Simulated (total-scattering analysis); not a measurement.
# Ripples in G(r) from a short Q range: amorphous Fe₄₇Ni₃₆Cr₁₆

Amorphous Fe₄₇Ni₃₆Cr₁₆ at 300 K, in a periodic box of 400 atoms; classical molecular dynamics, 2NN MEAM potential (Wang, Kwon, Kim and Lee, npj Comput. Mater. 9, 60 (2023)). The density is 7.74 g/cm³. All curves are averages over 8.0 ps. How it was made: 400 atoms placed at random at 7.19 g/cm³, melted at 2940 K for 8 ps, cooled at 100 K/ps. So fast a quench leaves no time for crystals.

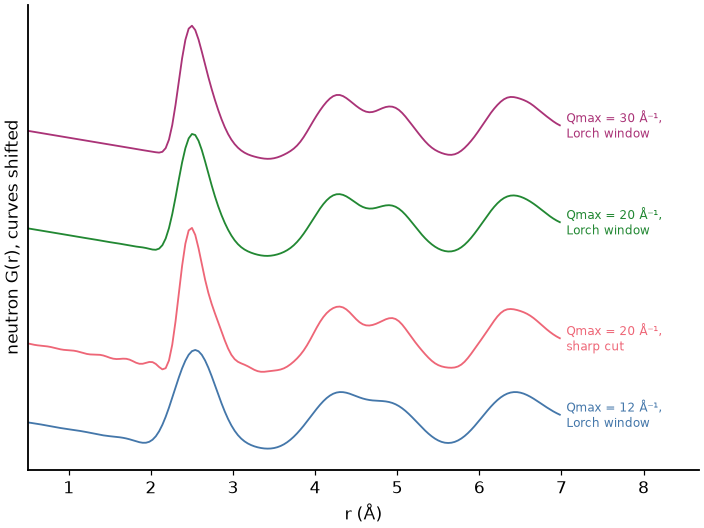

G(r) is the sine transform of Q(S(Q) − 1), and S(Q) is only known up to some Qmax. A sharp cut leaves ripples where there are no pairs, well below the first peak at 2.49 Å. A Lorch window, which fades S(Q) − 1 out towards Qmax, takes most of them away and widens the peaks in return.

Measured cost: 4.3 min on 1 thread of Arm Neoverse V1, shared host (LAMMPS, dynamics of 37787 steps in all, Cr65Fe189Ni146, 400 atoms).
